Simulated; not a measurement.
# Heat capacity of CaO from its phonons

Lime (CaO), cubic, space group Fm3̄m (No. 225), a = 4.707 Å. The phonons behind the curve were computed with LDA by density-functional perturbation theory on 4 × 4 × 4 wavevectors (a plane-wave cutoff of 420 eV and 8 × 8 × 8 k-points), at the computed lattice constants.

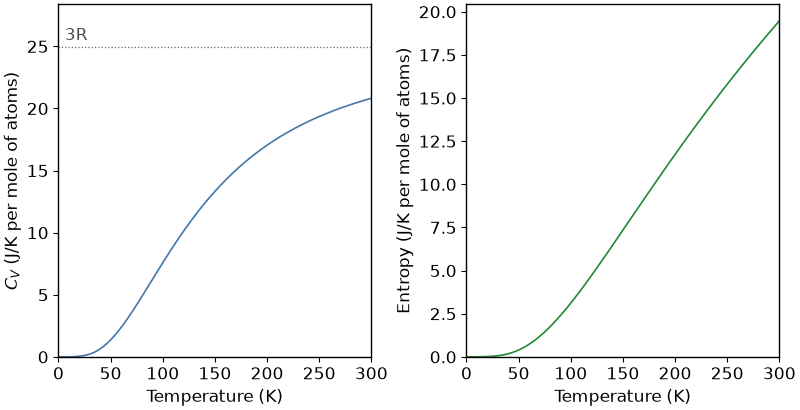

At 300 K the heat capacity is 20.8 J/K per mole of atoms, 83 % of the classical 3R = 24.9. It passes half of the classical value at 141 K. The highest phonon frequency is 569 cm⁻¹, which corresponds to 819 K: far below that temperature the stiffest modes are hardly excited. The vibrational entropy at 300 K is 19.4 J/K per mole of atoms. All of this is harmonic, at constant volume.

Run time: 24 s on 4 threads of Intel Xeon Platinum 8488C (Sapphire Rapids), shared host (DFPT phonons, LDA, CaO, 2 atoms, k-mesh 8×8×8, cutoff 420 eV, q-mesh 4×4×4).
